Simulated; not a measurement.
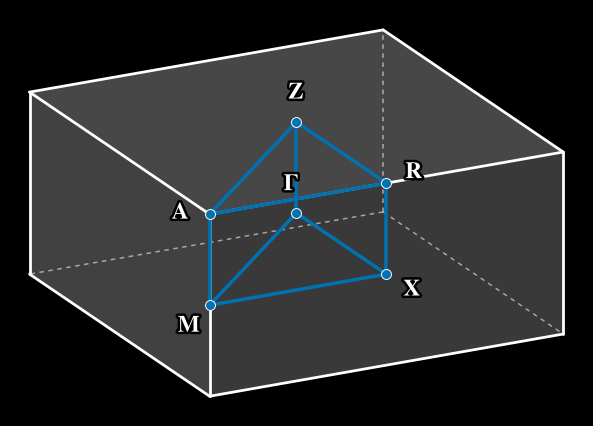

The figure shows the first Brillouin zone with its special points and a band path. Crystal: ThAs2, coordinates from a relaxation at fixed volume with the program, DFT PBEsol, scalar-relativistic, plane waves, PAW. Symmetry computed with spglib at a tolerance of 0.002 Å; standard conventional cell.

Labels and path follow the convention of Hinuma et al. (2017), as computed by seekpath.

Name the Bravais lattice of the crystal.

Answer. A primitive tetragonal lattice (tP; extended symbol tP1). The zone is a parallelepiped in its combinatorial type: 6 faces (6 with 4 edges), 12 edges, 8 vertices.

Write the standard path through the labelled points.

Answer. Γ–X–M–Γ–Z–R–A–Z | X–R | M–A

A run of the PBEsol fixed-volume relaxation behind this (6 atoms in its input) took 13 s of wall time on 4 threads of Arm Neoverse V1, with a peak memory of 0.67 GiB. The host was shared with other jobs. The program was a development build.
